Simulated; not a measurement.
**Run report: CH7NSiZn, molecular dynamics (part 1 of 2)**

- system: CH7NSiZn, SMILES [CH3][Zn][SiH2]N
- method: RKS r2SCAN-rvv10/6-31G*

The geometry comes from this level: PBE0-D4/def2-TZVP. Figures and captions count atoms from 1; the log counts them from 0 in places.

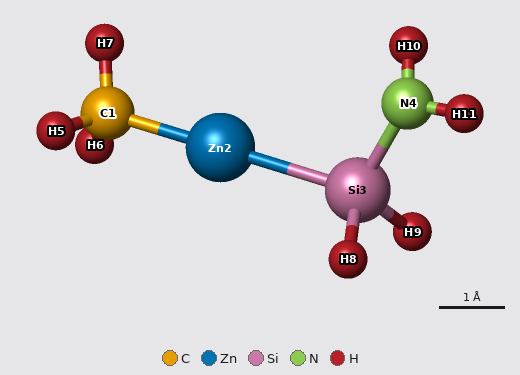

The input geometry (ball-and-stick view, seen at a tilt; atoms are numbered from 1 in the order of the input). Sticks mark near contacts. Bond lengths as drawn: C–H 1.09 Å, C–Zn 1.95 Å, H–N 1.01 Å, H–Si 1.49 to 1.50 Å, N–Si 1.74 Å and Si–Zn 2.39 Å.

The input
```yaml
crystal:
  periodic: [false, false, false]
  atoms:
    - {symbol: C, position_ang: [-0.228107, 2.772608, 0.013367]}
    - {symbol: Zn, position_ang: [-0.334416, 0.821637, -0.015483]}
    - {symbol: Si, position_ang: [-0.472633, -1.559897, -0.037740]}
    - {symbol: N, position_ang: [1.099505, -2.258864, 0.206017]}
    - {symbol: H, position_ang: [-0.483023, 3.164105, 1.001934]}
    - {symbol: H, position_ang: [-0.917564, 3.214443, -0.711215]}
    - {symbol: H, position_ang: [0.781091, 3.114495, -0.232367]}
    - {symbol: H, position_ang: [-1.329459, -2.059312, 1.080040]}
    - {symbol: H, position_ang: [-1.170986, -2.050044, -1.275492]}
    - {symbol: H, position_ang: [1.878777, -1.897944, -0.320158]}
    - {symbol: H, position_ang: [1.176825, -3.261216, 0.291098]}
basis:
  gaussian: {orbitals: "6-31G*"}
hamiltonian: {xc: {name: r2SCAN}, dispersion: rvv10}
md: {timestep: 2 fs, n_steps: 20, ensemble: nvt_langevin, temperature: 700, initial_velocities: maxwell_boltzmann, friction: 0.01, seed: 235}
```

Run on 4 threads of Arm Neoverse V2, 23 GiB of memory available, shared host.

Launched with:
```bash
dft run in.yaml --threads 4 --pin off --events-out ev --progress --plain --max-ram 10444MiB
```

What the program printed
```
Functional definition: r2SCAN+rVV10
  name "r2SCAN+rVV10"
  cite "Furness, Kaplan, Ning, Perdew & Sun, J. Phys. Chem. Lett. 11, 8208 (2020) doi:10.1021/acs.jpclett.0c02405"
  cite "Furness, Kaplan, Ning, Perdew & Sun, J. Phys. Chem. Lett. 11, 9248 (2020) doi:10.1021/acs.jpclett.0c03077"
  cite "Vydrov & Van Voorhis, J. Chem. Phys. 133, 244103 (2010) doi:10.1063/1.3521275"
  cite "Sabatini, Gorni & de Gironcoli, Phys. Rev. B 87, 041108(R) (2013) doi:10.1103/PhysRevB.87.041108"
  cite "Ning et al., Phys. Rev. B 106, 075422 (2022) doi:10.1103/PhysRevB.106.075422"
  parent "r2scan"
  parameter k0 = 0.174
  parameter k1 = 0.065
  parameter a1 = 4.9479
  exchange = r2scan_x(k0 = k0, k1 = k1, a1 = a1)
  correlation = r2scan_c + rvv10(11.95, 0.0093)
1251 factors; their error is unknown
mean field evaluation 1: about -58910.2775 eV, gradient 8.3e1 eV
mean field evaluation 2: about -58846.0960 eV, gradient 1.5e2 eV
mean field evaluation 4: about -58923.3527 eV, gradient 1.2e1 eV
mean field evaluation 8: about -58923.7337 eV, gradient 1.5e-1 eV
mean field evaluation 16: about -58923.6665 eV, gradient 3.8e-4 eV
mean field -58923.66653725 eV, -2165.4048053484 hartree, gradient 4.0e-6 eV, S^2 0.000000; 0 other end points of the search recorded, 0 dependent functions left out
the calculation of the forces begins
reference -58923.66655106 eV, -2165.4048058559 hartree; 32, 32 occupied and 67, 67 virtual orbitals, 1251 factors
md step     0: t =     0.00 fs  T =   636.4 K  F+E_penalty+E_count = -58923.66653725 eV  E_kin = 0.904820 eV  (30 SCF iters)
these checks for a lower state are left out or cut short: starts, cluster_reference, orbital_swaps, neighbouring_geometries, increment
1251 factors; their error is unknown
mean field -58923.55728745 eV, -2165.4007904922 hartree, gradient 8.4e-6 eV, S^2 0.000000; 0 other end points of the search recorded, 0 dependent functions left out
[... from here on the field's lines of each further geometry are left out, up to the last ...]
md step     1: t =     2.00 fs  T =   586.7 K  F+E_penalty+E_count = -58923.55728745 eV  E_kin = 0.834276 eV  (29 SCF iters)
md step     2: t =     4.00 fs  T =   517.3 K  F+E_penalty+E_count = -58923.45706208 eV  E_kin = 0.735593 eV  (28 SCF iters)
md step     3: t =     6.00 fs  T =   422.3 K  F+E_penalty+E_count = -58923.40747402 eV  E_kin = 0.600424 eV  (30 SCF iters)
md step     4: t =     8.00 fs  T =   473.7 K  F+E_penalty+E_count = -58923.34721934 eV  E_kin = 0.673510 eV  (30 SCF iters)
md step     5: t =    10.00 fs  T =   427.5 K  F+E_penalty+E_count = -58923.36219658 eV  E_kin = 0.607876 eV  (31 SCF iters)
md step     6: t =    12.00 fs  T =   317.7 K  F+E_penalty+E_count = -58923.25166042 eV  E_kin = 0.451760 eV  (30 SCF iters)
md step     7: t =    14.00 fs  T =   347.6 K  F+E_penalty+E_count = -58923.19087488 eV  E_kin = 0.494296 eV  (30 SCF iters)
md step     8: t =    16.00 fs  T =   346.7 K  F+E_penalty+E_count = -58923.22118083 eV  E_kin = 0.492960 eV  (29 SCF iters)
md step     9: t =    18.00 fs  T =   395.4 K  F+E_penalty+E_count = -58923.30409785 eV  E_kin = 0.562188 eV  (30 SCF iters)
md step    10: t =    20.00 fs  T =   481.5 K  F+E_penalty+E_count = -58923.38754841 eV  E_kin = 0.684612 eV  (30 SCF iters)
md step    11: t =    22.00 fs  T =   516.2 K  F+E_penalty+E_count = -58923.36825959 eV  E_kin = 0.734004 eV  (30 SCF iters)
md step    12: t =    24.00 fs  T =   608.2 K  F+E_penalty+E_count = -58923.44467929 eV  E_kin = 0.864834 eV  (30 SCF iters)
md step    13: t =    26.00 fs  T =   561.0 K  F+E_penalty+E_count = -58923.30056539 eV  E_kin = 0.797607 eV  (29 SCF iters)
md step    14: t =    28.00 fs  T =   536.9 K  F+E_penalty+E_count = -58923.24086688 eV  E_kin = 0.763352 eV  (30 SCF iters)
md step    15: t =    30.00 fs  T =   591.3 K  F+E_penalty+E_count = -58923.31414444 eV  E_kin = 0.840700 eV  (29 SCF iters)
md step    16: t =    32.00 fs  T =   525.6 K  F+E_penalty+E_count = -58923.25039147 eV  E_kin = 0.747305 eV  (29 SCF iters)
md step    17: t =    34.00 fs  T =   435.6 K  F+E_penalty+E_count = -58923.22868392 eV  E_kin = 0.619292 eV  (30 SCF iters)
md step    18: t =    36.00 fs  T =   362.4 K  F+E_penalty+E_count = -58923.09761288 eV  E_kin = 0.515255 eV  (29 SCF iters)
md step    19: t =    38.00 fs  T =   391.2 K  F+E_penalty+E_count = -58923.05915464 eV  E_kin = 0.556286 eV  (29 SCF iters)
the calculation of the forces begins
reference -58923.23222590 eV, -2165.3888447005 hartree; 32, 32 occupied and 67, 67 virtual orbitals, 1251 factors
1251 factors; their error is unknown
mean field -58923.23221212 eV, -2165.3888441943 hartree, gradient 1.8e-5 eV, S^2 0.000000; 1 other end points of the search recorded, 0 dependent functions left out
the calculation of the forces begins
reference -58923.23222590 eV, -2165.3888447005 hartree; 32, 32 occupied and 67, 67 virtual orbitals, 1251 factors
md step    20: t =    40.00 fs  T =   439.7 K  F+E_penalty+E_count = -58923.23221212 eV  E_kin = 0.625167 eV  (31 SCF iters)
```

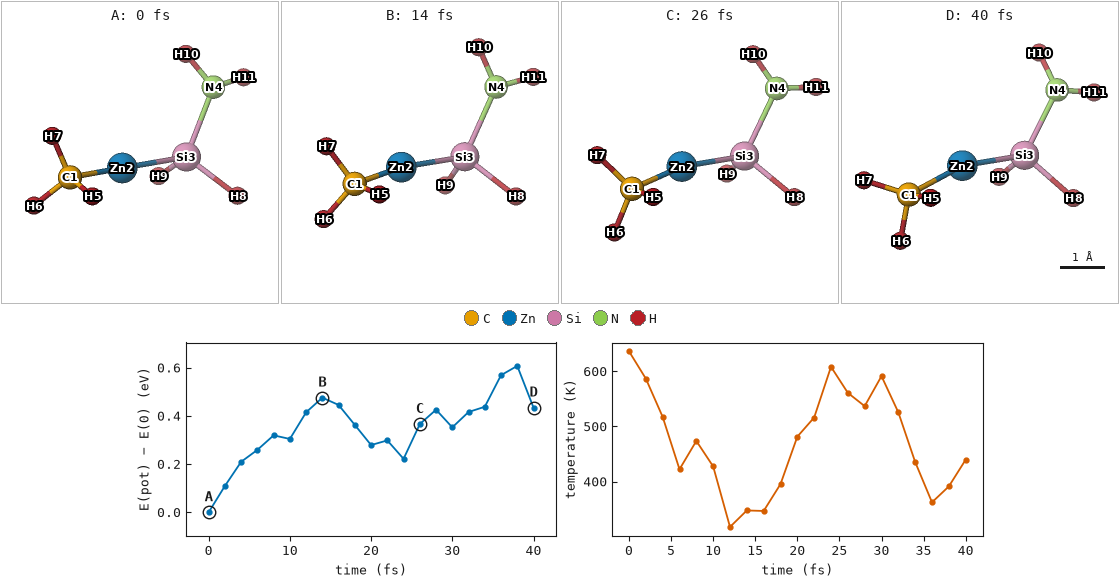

Frames of the molecular dynamics (ball-and-stick, seen at a tilt) above the curves, on which the letters mark them. The trajectory kept here has 21 frames over 40 fs. The temperature starts at 636 K, ranges from 318 to 636 K and averages 495 K over the second half. The potential energy ends 0.434 eV above its first value. After an unweighted best fit of the last frame on the first, the root-mean-square displacement is 0.45 Å, and H7 has moved furthest (0.83 Å).

```
Total energy: -58923.23222590 eV, -2165.3888447005 hartree
Atom 0 at    -0.519455     2.919583     0.248435 Å, force    -1.431664    -1.880116    -1.270235 eV/Å
Atom 1 at    -0.199719     0.882152     0.010749 Å, force    -0.185797     2.101856     0.199376 eV/Å
Atom 2 at    -0.356202    -1.389505    -0.206698 Å, force    -0.386394    -0.102500     0.010332 eV/Å
Atom 3 at     1.042883    -2.364655    -0.008709 Å, force    -0.607772    -0.596683     1.343096 eV/Å
Atom 4 at    -0.445992     3.236713     1.275671 Å, force     0.461138     0.405353     0.478616 eV/Å
Atom 5 at    -1.615267     3.036781     0.011772 Å, force     0.397157    -0.389518     0.321743 eV/Å
Atom 6 at    -0.131405     3.634329    -0.484207 Å, force     0.766876    -0.055742     0.315992 eV/Å
Atom 7 at    -1.373105    -1.957199     0.751577 Å, force     0.223103     0.167031     0.187482 eV/Å
Atom 8 at    -1.045659    -1.758648    -1.452038 Å, force    -0.425861     0.146106    -0.756010 eV/Å
Atom 9 at     1.881056    -2.346830    -0.515559 Å, force     1.237103     0.451015    -0.953771 eV/Å
Atom 10 at     0.846596    -3.321872     0.241159 Å, force    -0.047888    -0.246801     0.123380 eV/Å
Dipole moment:     0.220032    -0.104145    -0.081125 e Å
```

Trajectory as extended XYZ (Å, eV, eV/Å), 19 of the 21 frames kept, from step=0 to step=20
```
11
Properties=species:S:1:pos:R:3:forces:R:3 step=0 time_fs=0.0 energy=-58923.66654 temperature=636.4
C    -0.2281    2.7726    0.0134   -0.0585  -1.0515  -0.0103
Zn   -0.3344    0.8216   -0.0155    0.0036   0.2084   0.0112
Si   -0.4726   -1.5599   -0.0377   -0.0874   0.6642  -0.0866
N     1.0995   -2.2589    0.2060    0.0960   0.0666   0.2465
H    -0.4830    3.1641    1.0019   -0.0236   0.1202   0.1153
H    -0.9176    3.2144   -0.7112   -0.0739   0.1256  -0.0833
H     0.7811    3.1145   -0.2324    0.1171   0.1213  -0.0261
H    -1.3295   -2.0593    1.0800   -0.0557  -0.0365   0.0502
H    -1.1710   -2.0500   -1.2755   -0.1205  -0.0322  -0.0768
H     1.8788   -1.8979   -0.3202    0.1826   0.0628  -0.1485
H     1.1768   -3.2612    0.2911    0.0202  -0.2489   0.0084
11
Properties=species:S:1:pos:R:3:forces:R:3 step=1 time_fs=2.0 energy=-58923.55729 temperature=586.7
C    -0.2540    2.7333    0.0090   -0.0012   0.0826   2.3622
Zn   -0.3277    0.8303   -0.0139   -0.1151  -0.4511   0.0235
Si   -0.4701   -1.5561   -0.0454   -0.3117   0.5764  -0.2182
N     1.0994   -2.2714    0.2036   -0.8787   0.4433   0.3749
H    -0.4735    3.1880    1.0626    0.2869  -0.7911  -1.6092
H    -0.9610    3.1814   -0.6610   -0.5318   0.4396  -0.6063
H     0.7426    3.0890   -0.2436    0.2966   0.2141  -0.1935
H    -1.3328   -2.0428    1.0828    0.0301   0.0085   0.0143
H    -1.2429   -2.0638   -1.2671    0.2227   0.1144   0.2186
H     1.8873   -1.8760   -0.2738    0.4340  -0.3452  -0.2022
H     1.0969   -3.2657    0.3573    0.5684  -0.2916  -0.1640
11
Properties=species:S:1:pos:R:3:forces:R:3 step=2 time_fs=4.0 energy=-58923.45706 temperature=517.3
C    -0.2804    2.6942    0.0145    0.2515   1.7878   1.5528
Zn   -0.3215    0.8395   -0.0122   -0.1865  -1.2627  -0.0351
Si   -0.4692   -1.5506   -0.0546   -0.3611   0.4727  -0.2757
N     1.1003   -2.2850    0.2020   -1.0025   0.8644   0.0563
H    -0.4488    3.1701    1.0632    0.0987  -0.8633  -1.4298
H    -1.0335    3.1746   -0.6360    0.2611  -0.0726   0.0136
H     0.7288    3.0886   -0.2542   -0.5104  -0.1189  -0.1551
H    -1.3369   -2.0240    1.0799    0.0848   0.0296   0.0258
H    -1.3068   -2.0716   -1.2551    0.4942   0.2149   0.3711
H     1.9108   -1.8613   -0.2454   -0.0744  -0.9261   0.1546
H     1.0393   -3.2716    0.4095    0.9447  -0.1258  -0.2785
11
Properties=species:S:1:pos:R:3:forces:R:3 step=3 time_fs=6.0 energy=-58923.40747 temperature=422.3
C    -0.3065    2.6652    0.0262    0.5845   2.3643  -0.3518
Zn   -0.3158    0.8481   -0.0095   -0.1993  -2.0433  -0.1456
Si   -0.4698   -1.5435   -0.0667   -0.0640   0.4819  -0.2066
N     1.1020   -2.2950    0.1978   -1.3966   0.7038   0.0612
H    -0.4237    3.1152    1.0173   -0.2621  -0.1318   0.3311
H    -1.0931    3.1627   -0.6033    0.6455  -0.3656   0.2557
H     0.6999    3.0954   -0.2654   -0.8611  -0.3568  -0.1722
H    -1.3342   -1.9997    1.0663    0.0253  -0.0154   0.1797
H    -1.3473   -2.0608   -1.2332    0.5546   0.1779   0.2436
H     1.9302   -1.8796   -0.2190   -0.0458  -0.9016   0.1194
H     1.0212   -3.2774    0.4403    1.0192   0.0867  -0.3146
11
Properties=species:S:1:pos:R:3:forces:R:3 step=4 time_fs=8.0 energy=-58923.34722 temperature=473.7
C    -0.3312    2.6465    0.0376    0.7079   1.8021  -1.7481
Zn   -0.3103    0.8566   -0.0057   -0.1738  -2.7186  -0.2591
Si   -0.4704   -1.5353   -0.0800    0.3642   0.5294   0.1501
N     1.1017   -2.3019    0.1894   -2.0480  -0.0474   0.3878
H    -0.4084    3.0587    0.9894   -0.4797   0.7268   2.3102
H    -1.1251    3.1334   -0.5542    0.1662  -0.1384  -0.0732
H     0.6363    3.0951   -0.2798   -0.3080  -0.2004  -0.3445
H    -1.3282   -1.9693    1.0628    0.0060  -0.0364   0.2459
H    -1.3654   -2.0416   -1.2015    0.4040   0.0281  -0.0957
H     1.9491   -1.9353   -0.1806    0.6452  -0.2226  -0.3072
H     1.0485   -3.2832    0.4577    0.7160   0.2775  -0.2661
11
Properties=species:S:1:pos:R:3:forces:R:3 step=6 time_fs=12.0 energy=-58923.25166 temperature=317.7
C    -0.3683    2.6228    0.0543    0.4685   3.0487   1.9810
Zn   -0.2976    0.8738   -0.0010   -0.0948  -3.8615  -0.3993
Si   -0.4663   -1.5180   -0.1068    0.6254   0.2843   1.2835
N     1.0903   -2.3206    0.1711    0.3460   0.4668  -0.3271
H    -0.4251    3.0244    1.1217   -0.1077  -0.3663  -1.0642
H    -1.1646    3.0796   -0.4946   -0.9089   0.3750  -0.4357
H     0.5310    3.0875   -0.3326    0.5682   0.2602  -0.2625
H    -1.3166   -1.9058    1.1159    0.3200   0.1292  -0.3503
H    -1.3722   -2.0335   -1.1668    0.0815  -0.1669  -0.4857
H     2.0301   -2.0459   -0.1352   -0.8836   0.3398  -0.1267
H     1.1687   -3.2743    0.4716   -0.4147  -0.5093   0.1871
```

Time and hardware: the run behind this (11 atoms in its input) took 76 s of wall time on 4 threads of Arm Neoverse V2. The machine was shared with other jobs. The program was a development build.
